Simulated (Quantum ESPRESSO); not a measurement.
# Counting the atoms in a cell of Mo₂C

Mo₂C (space group Pbcn, No. 60), a = 4.708 Å, b = 5.994 Å and c = 5.173 Å. This is the relaxed structure, by PBEsol in Quantum ESPRESSO.

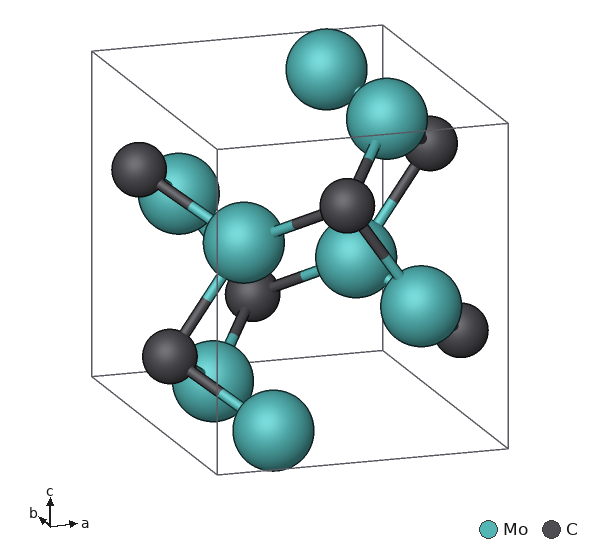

The picture shows more atoms than one cell owns: a corner is shared by eight cells, an edge by four and a face by two. That gives:

| element | place | drawn | share of each | atoms |
| --- | --- | --- | --- | --- |
| Mo | inside | 8 | 1 | 8 |
| C | on a face | 4 | 1/2 | 2 |
| C | inside | 2 | 1 | 2 |

So the cell holds 8 Mo and 4 C, which is four formula units of Mo₂C.

Its volume is 145.97 Å³ and the atoms in it weigh 815.64 u, so the density is 815.64 × 1.6605 / 145.97 = 9.28 g/cm³.

[This study's Quantum ESPRESSO runs used version 7.5.]
